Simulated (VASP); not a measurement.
**Pb: efg calculation**

System: Pb (R-3m, 1 atom in the cell).
Method: Kohn-Sham DFT of a periodic cell, PBE, VASP PAW PBE potentials, recommended, no spin polarisation (VASP 6.6.1).

The structure derives from an entry of the Crystallography Open Database. It belongs to a series of runs on one base structure; here: equal xy, yz and zx shear strains of +3 %, crystal datasets.

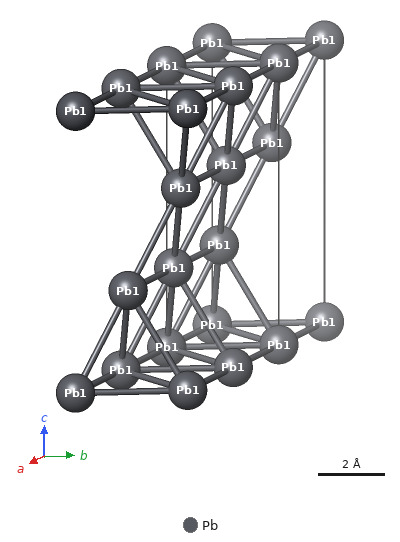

Fig. 1: The structure (ball-and-stick view of the cell 3 times as large as that of the calculation, set on its symmetry axes, repeated 3 × 1 × 1, seen slightly off an axis; atoms are numbered from 1 in the order of the input).

### INCAR
```
ALGO     = Normal         # electronic algorithm
EDIFF    = 1E-8           # SCF threshold, eV
ENCUT    = 520            # plane-wave cutoff, eV
GGA      = PE             # functional
ISIF     = 2              # what is computed and relaxed
ISMEAR   = -1             # smearing method
LASPH    = T              # aspherical terms in the spheres
LCHARG   = F              # write CHGCAR
LEFG     = T            
LREAL    = F              # projectors in reciprocal space
LWAVE    = F              # write WAVECAR
NBANDS   = 13             # bands
NELM     = 100            # most SCF steps
PREC     = Accurate       # precision mode
SIGMA    = 0.08           # smearing width, eV
```

### KPOINTS
```
k-points
0
Gamma
  13 13 13
```

### POSCAR
```
Pb
1.0
    0.0740940000      2.5068470000      2.5068470000
    2.5068470000      0.0740940000      2.5068470000
    2.5068470000      2.5068470000      0.0740940000
Pb
1
Direct
    0.0000000000      0.0000000000      0.0000000000
```

Command:
```bash
cat potpaw_PBE.64/Pb_d/POTCAR > POTCAR
mpirun -np 1 vasp_std > vasp.out
```

### OSZICAR
```
N       E                     dE             d eps       ncg     rms          rms(c)
DAV:   1     0.107043773359E+03    0.10704E+03   -0.71551E+03  6099   0.126E+03
DAV:   2     0.159501438676E+01   -0.10545E+03   -0.10212E+03  6246   0.312E+02
DAV:   3    -0.343891847814E+01   -0.50339E+01   -0.50045E+01  7532   0.735E+01
DAV:   4    -0.355419302420E+01   -0.11527E+00   -0.11525E+00  7362   0.118E+01
DAV:   5    -0.355934956249E+01   -0.51565E-02   -0.51564E-02  8394   0.233E+00    0.539E-01
DAV:   6    -0.354982271030E+01    0.95269E-02   -0.13019E-02  7817   0.201E+00    0.268E-01
DAV:   7    -0.354748950668E+01    0.23332E-02   -0.57450E-03  7846   0.126E+00    0.889E-02
DAV:   8    -0.354742466109E+01    0.64846E-04   -0.43015E-04  8148   0.330E-01    0.993E-03
DAV:   9    -0.354742150880E+01    0.31523E-05   -0.12032E-05  7938   0.608E-02    0.483E-03
DAV:  10    -0.354742074850E+01    0.76029E-06   -0.11898E-06  7379   0.126E-02    0.390E-04
DAV:  11    -0.354742073626E+01    0.12248E-07   -0.71516E-08  8025   0.356E-03    0.223E-04
DAV:  12    -0.354742070221E+01    0.34043E-07   -0.84139E-09  4888   0.174E-03    0.500E-05
DAV:  13    -0.354742071397E+01   -0.11759E-07   -0.11971E-09  4513   0.649E-04    0.240E-05
DAV:  14    -0.354742071359E+01    0.38654E-09   -0.37486E-10  4393   0.328E-04
   1 F= -.35474207E+01 E0= -.35417877E+01  d E =-.112660E-01
```

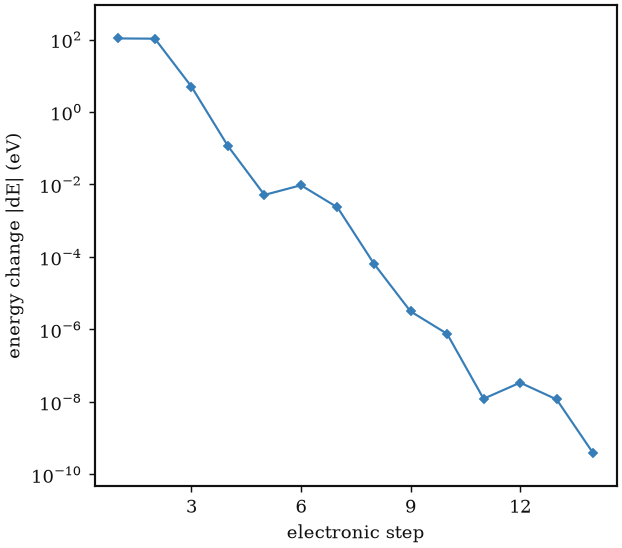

Fig. 2: Convergence of the self-consistent field: energy change |dE| against the electronic step. It takes 14 electronic steps.

### Parts of OUTCAR
```
EDIFF = 1E-8
   ENCUT = 520
   GGA = PE
   ISIF = 2
   ISMEAR = -1
   LASPH = T
   LREAL = F
   NELM = 100
   PREC = Accurate

 ion  position               nearest neighbor table
   1  0.000  0.000  0.000-

  LATTYP: Found a trigonal (rhomboedric) cell.
 ALAT       =     3.5459912131
 COS(alpha) =     0.5293254421

  Lattice vectors:

 A1 = (   0.0740940000,   2.5068470000,   2.5068470000)
 A2 = (   2.5068470000,   0.0740940000,   2.5068470000)
 A3 = (   2.5068470000,   2.5068470000,   0.0740940000)

Analysis of symmetry for initial positions (statically):
=====================================================================
 Subroutine PRICEL returns:
 Original cell was already a primitive cell.

 Routine SETGRP: Setting up the symmetry group for a
 trigonal (rhombohedral) supercell.

 Subroutine GETGRP returns: Found 12 space group operations
 (whereof 12 operations were pure point group operations)
 out of a pool of 12 trial point group operations.

The static configuration has the point symmetry D_3d.

Analysis of symmetry for dynamics (positions and initial velocities):
=====================================================================
 Subroutine PRICEL returns:
 Original cell was already a primitive cell.

 Routine SETGRP: Setting up the symmetry group for a
 trigonal (rhombohedral) supercell.

 Subroutine GETGRP returns: Found 12 space group operations
 (whereof 12 operations were pure point group operations)
 out of a pool of 12 trial point group operations.

The dynamic configuration has the point symmetry D_3d.

 Subroutine INISYM returns: Found 12 space group operations
 (whereof 12 operations are pure point group operations),
 and found     1 'primitive' translations

----------------------------------------------------------------------------------------

                                     Primitive cell

  volume of cell :      30.1110

  direct lattice vectors                    reciprocal lattice vectors
     0.074094000  2.506847000  2.506847000    -0.208521602  0.202535336  0.202535336
     2.506847000  0.074094000  2.506847000     0.202535336 -0.208521602  0.202535336
     2.506847000  2.506847000  0.074094000     0.202535336  0.202535336 -0.208521602

  length of vectors
     3.545991213  3.545991213  3.545991213     0.354291382  0.354291382  0.354291382

  position of ions in fractional coordinates (direct lattice)
     0.000000000  0.000000000  0.000000000

  ion indices of the primitive-cell ions
   primitive index   ion index
                 1           1

----------------------------------------------------------------------------------------

 KPOINTS: k-points

Automatic generation of k-mesh.
 Grid dimensions read from file:
 generate k-points for:   13   13   13

 Generating k-lattice:

  Cartesian coordinates                     Fractional coordinates (reciprocal lattice)
    -0.016040123  0.015579641  0.015579641     0.076923077  0.000000000  0.000000000
     0.015579641 -0.016040123  0.015579641     0.000000000  0.076923077  0.000000000
     0.015579641  0.015579641 -0.016040123     0.000000000  0.000000000  0.076923077

  Length of vectors
     0.027253183  0.027253183  0.027253183

  Shift w.r.t. Gamma in fractional coordinates (k-lattice)
     0.000000000  0.000000000  0.000000000

 Subroutine IBZKPT returns following result:
 ===========================================

 Found    231 irreducible k-points:

 Following reciprocal coordinates:
            Coordinates               Weight
  0.000000  0.000000  0.000000      1.000000
  0.076923  0.000000  0.000000      6.000000
  0.153846 -0.000000 -0.000000      6.000000
  0.230769  0.000000  0.000000      6.000000
  0.307692 -0.000000 -0.000000      6.000000
  0.384615  0.000000  0.000000      6.000000
  0.461538  0.000000  0.000000      6.000000
  0.076923  0.076923  0.000000      6.000000
  0.153846  0.076923 -0.000000     12.000000
  0.230769  0.076923  0.000000     12.000000
  0.307692  0.076923 -0.000000     12.000000
  0.384615  0.076923 -0.000000     12.000000
  0.461538  0.076923  0.000000     12.000000
 -0.461538  0.076923 -0.000000     12.000000
 -0.384615  0.076923 -0.000000     12.000000
 -0.307692  0.076923 -0.000000     12.000000
 -0.230769  0.076923  0.000000     12.000000
 -0.153846  0.076923  0.000000     12.000000
 -0.076923  0.076923  0.000000      6.000000
  0.153846  0.153846 -0.000000      6.000000
  0.230769  0.153846 -0.000000     12.000000
  0.307692  0.153846 -0.000000     12.000000
  0.384615  0.153846 -0.000000     12.000000
  0.461538  0.153846  0.000000     12.000000
 [... further k-points ...]
   k-points           NKPTS =    231   k-points in BZ     NKDIM =    231   number of bands    NBANDS=     13
   number of dos      NEDOS =    301   number of ions     NIONS =      1
   total plane-waves  NPLWV =  21952
   dimension x,y,z NGX =    28 NGY =   28 NGZ =   28
   dimension x,y,z NGXF=    56 NGYF=   56 NGZF=   56
   ions per type =               1
   NGX,Y,Z   is equivalent  to a cutoff of  13.13, 13.13, 13.13 a.u.
   NGXF,Y,Z  is equivalent  to a cutoff of  26.25, 26.25, 26.25 a.u.
 SYSTEM =  unknown system
   PREC   = accura    normal or accurate (medium, high low for compatibility)
   ISTART =      0    job   : 0-new  1-cont  2-samecut
   ICHARG =      2    charge: 1-file 2-atom 10-const
   ISPIN  =      1    spin polarized calculation?
   LNONCOLLINEAR =      F non collinear calculations
   LSORBIT =      F    spin-orbit coupling
   LASPH  =      T    aspherical Exc in radial PAW
   ENCUT  =  520.0 eV  38.22 Ry    6.18 a.u.   6.59  6.59  6.59*2*pi/ulx,y,z
   NELM   =    100;   NELMIN=  2; NELMDL= -5     # of ELM steps
   EDIFF  = 0.1E-07   stopping-criterion for ELM
   LREAL  =      F    real-space projection
   EDIFFG = 0.1E-06   stopping-criterion for IOM
   NSW    =      0    number of steps for IOM
   IBRION =     -1    ionic relax: 0-MD 1-quasi-New 2-CG
   NFREE  =      0    steps in history (QN), initial steepest desc. (CG)
   ISIF   =      2    stress and relaxation
   ISYM   =      2    0-nonsym 1-usesym 2-fastsym
   POTIM  = 0.5000    time-step for ionic-motion
   TEBEG  =    0.0;   TEEND  =   0.0 temperature during run
   PSTRESS=    0.0 pullay stress
   NELECT =      14.0000    total number of electrons
   NUPDOWN=      -1.0000    fix difference up-down
   EMIN   =  10.00;   EMAX   =-10.00  energy-range for DOS
   EFERMI =   0.00;   METHOD = LEGACY
   ISMEAR =    -1;   SIGMA  =   0.08  broadening in eV -4-tet -1-fermi 0-gaus
   EFERMI_NEDOS =   21; number of points for ismear=-14 and -15
   IALGO  =     38    algorithm
   IMIX   =      4    mixing-type and parameters
     AMIX     =   0.40;   BMIX     =  1.00
     AMIX_MAG =   1.60;   BMIX_MAG =  1.00
  volume/ion in A,a.u.               =      30.11       203.20
  Fermi-wavevector in a.u.,A,eV,Ry     =   1.268263  2.396669 21.884833  1.608490
  Thomas-Fermi vector in A             =   2.401367
   LORBIT       =      0    0 simple, 1 ext, 2 COOP (PROOUT), +10 PAW based schemes
   GGA     = PE    functional components
   LHFCALC =     F    Hartree Fock is set to
   AEXX    =    0.0000 exact exchange contribution
   IVDW    =     0    specifies the selected vdW correction
   LEPSILON=     F    determine dielectric tensor
   LRPA    =     F    only Hartree local field effects (RPA)
 non-spin polarized calculation
  energy-cutoff  :      520.00
  volume of cell :       30.11
 maximum number of plane-waves:       827
   NGX = 13   NGY = 13   NGZ = 13

 number of electron      14.0000000 magnetization

 Free energy of the ion-electron system (eV)
  ---------------------------------------------------
  ext. energy  EPLUGINS =         0.00000000
  ---------------------------------------------------
  free energy    TOTEN  =        -3.54742071 eV

  energy without entropy =       -3.53615473  energy(sigma->0) =       -3.54178772

 E-fermi :   7.4357     XC(G=0): -10.2173     alpha+bet :-12.3358

 val. band max:        7.4262819228   @ k =  -0.1538   0.2308   0.1538
 cond. band min:       7.4520048920   @ k =  -0.2308   0.3077   0.0769
 fundamental gap:      0.0257229692
 Fermi energy:         7.4356914940

 k-point     1 :       0.0000    0.0000    0.0000
  band No.  band energies     occupation
      1      -9.7485      2.00000
      2      -9.7112      2.00000
      3      -9.7112      2.00000
      4      -9.5722      2.00000
      5      -9.5722      2.00000
      6      -4.4471      2.00000
      7      14.0575      0.00000
      8      15.1821      0.00000
      9      15.1821      0.00000
     10      17.2528      0.00000
     11      18.2700      0.00000
     12      19.7516      0.00000
     13      20.2667      0.00000

 k-point     2 :       0.0769    0.0000    0.0000
  band No.  band energies     occupation
      1      -9.7390      2.00000
      2      -9.7128      2.00000
      3      -9.6987      2.00000
      4      -9.5743      2.00000
      5      -9.5737      2.00000
      6      -4.3296      2.00000
      7      13.6064      0.00000
      8      14.1608      0.00000
      9      15.0052      0.00000
     10      16.9518      0.00000
     11      18.6572      0.00000
     12      20.1911      0.00000
     13      20.5473      0.00000

 k-point     3 :       0.1538   -0.0000   -0.0000
  band No.  band energies     occupation
      1      -9.7188      2.00000
      2      -9.7165      2.00000
      3      -9.6690      2.00000
      4      -9.5751      2.00000
      5      -9.5731      2.00000
      6      -3.9764      2.00000
      7      11.3235      0.00000
      8      13.7429      0.00000
      9      14.5715      0.00000
     10      16.6089      0.00000
     11      19.4675      0.00000
     12      20.2214      0.00000
     13      20.6105      0.00000

 k-point     4 :       0.2308    0.0000    0.0000
  band No.  band energies     occupation
      1      -9.7286      2.00000
      2      -9.7019      2.00000
      3      -9.6510      2.00000
      4      -9.5562      2.00000
      5      -9.5517      2.00000
      6      -3.3893      2.00000
      7       8.8904      0.00000
      8      13.3848      0.00000
      9      14.0486      0.00000
     10      16.3650      0.00000
     11      19.0785      0.00000
     12      19.6526      0.00000
     13      20.0666      0.00000

 k-point     5 :       0.3077   -0.0000   -0.0000
  band No.  band energies     occupation
      1      -9.7427      2.00000
      2      -9.7041      2.00000
      3      -9.6574      2.00000
      4      -9.5191      2.00000
      5      -9.5002      2.00000
      6      -2.5854      2.00000
      7       6.6376      1.99991
      8      13.0557      0.00000
      9      13.5606      0.00000
     10      16.2485      0.00000
     11      18.1160      0.00000
     12      18.9882      0.00000
     13      19.4326      0.00000

 [... the levels of 18 k-points are left out ...]

 k-point    24 :       0.4615    0.1538    0.0000
  band No.  band energies     occupation
      1      -9.7370      2.00000
      2      -9.6965      2.00000
      3      -9.6448      2.00000
      4      -9.5180      2.00000
      5      -9.4368      2.00000
      6      -0.9925      2.00000
      7       4.6099      2.00000
      8      10.5560      0.00000
      9      11.4442      0.00000
     10      14.8924      0.00000
     11      19.3556      0.00000
     12      20.4625      0.00000
     13      21.5973      0.00000

 [... further k-points ...]

------------------------ aborting loop because EDIFF is reached ----------------------------------------

  FORCE on cell =-STRESS in cart. coord.  units (eV):
  Direction    XX          YY          ZZ          XY          YZ          ZX
  --------------------------------------------------------------------------------------
  -------------------------------------------------------------------------------------
  Total        0.5196366      0.5196366      0.5196366     -0.1192019     -0.1192019     -0.1192019
  in kB       27.6493710     27.6493710     27.6493710     -6.3426208     -6.3426208     -6.3426208
  external PRESSURE =      27.6493710 kB  Pullay stress =       0.0000000 kB

 VOLUME and BASIS-vectors are now :
 -----------------------------------------------------------------------------
  energy-cutoff  :      520.00
  volume of cell :       30.11
      direct lattice vectors                 reciprocal lattice vectors
     0.074094000  2.506847000  2.506847000    -0.208521602  0.202535336  0.202535336
     2.506847000  0.074094000  2.506847000     0.202535336 -0.208521602  0.202535336
     2.506847000  2.506847000  0.074094000     0.202535336  0.202535336 -0.208521602

 POSITION                                       TOTAL-FORCE (eV/Angst)
 -----------------------------------------------------------------------------------
      0.00000      0.00000      0.00000         0.000000     -0.000000      0.000000
 -----------------------------------------------------------------------------------
    total drift:                               -0.000000     -0.000000     -0.000000

  FREE ENERGIE OF THE ION-ELECTRON SYSTEM (eV)
  ---------------------------------------------------
  free  energy   TOTEN  =        -3.5474207136 eV

  energy  without entropy=       -3.5361547325  energy(sigma->0) =       -3.54178772

 Electric field gradients (V/A^2)
---------------------------------------------------------------------
 ion       V_xx      V_yy      V_zz      V_xy      V_xz      V_yz
---------------------------------------------------------------------
   1      -0.000    -0.000    -0.000    14.021    14.021    14.021
---------------------------------------------------------------------

 Electric field gradients after diagonalization (V/A^2)
 (convention: |V_zz| > |V_xx| > |V_yy|)
----------------------------------------------------------------------
 ion       V_xx      V_yy      V_zz     asymmetry (V_yy - V_xx)/ V_zz
----------------------------------------------------------------------
   1     -14.021   -14.021    28.042       0.000
----------------------------------------------------------------------

           NMR quadrupolar parameters

 Cq : quadrupolar parameter    Cq=e*Q*V_zz/h
 eta: asymmetry parameters     (V_yy - V_xx)/ V_zz
 Q  : nuclear electric quadrupole moment in mb (millibarn)
----------------------------------------------------------------------
 ion       Cq(MHz)       eta       Q (mb)
----------------------------------------------------------------------
   1       0.068       0.000       1.000
----------------------------------------------------------------------
```

### CONTCAR
```
Pb
   1.00000000000000
     0.0740940000000000    2.5068470000000000    2.5068470000000000
     2.5068470000000000    0.0740940000000000    2.5068470000000000
     2.5068470000000000    2.5068470000000000    0.0740940000000000
  Pb
     1
Direct
     0.0000000000000000    0.0000000000000000    0.0000000000000000

  0.00000000E+00  0.00000000E+00  0.00000000E+00
```

### Key numbers

| quantity | value |
| --- | --- |
| outcome | converged |
| space group (tolerance 0.01 Å) | R-3m (166) |
| electrons treated | 14 |
| free energy | −3.5474 eV |
| Fermi energy of the self-consistent step | 7.436 eV |
| gap on the k-point mesh | none (metallic) |
| pressure | 2.76 GPa |
| largest force (length of the vector) | under 0.001 eV/Å |
| hardware | 1 thread of Intel Xeon @ 2.50GHz (Skylake/Cascade Lake), 64 GiB of memory available, shared host |
| wall time | 70 s |
| peak memory | 0.22 GiB |

Spin–orbit coupling is left out, which matters for Pb.
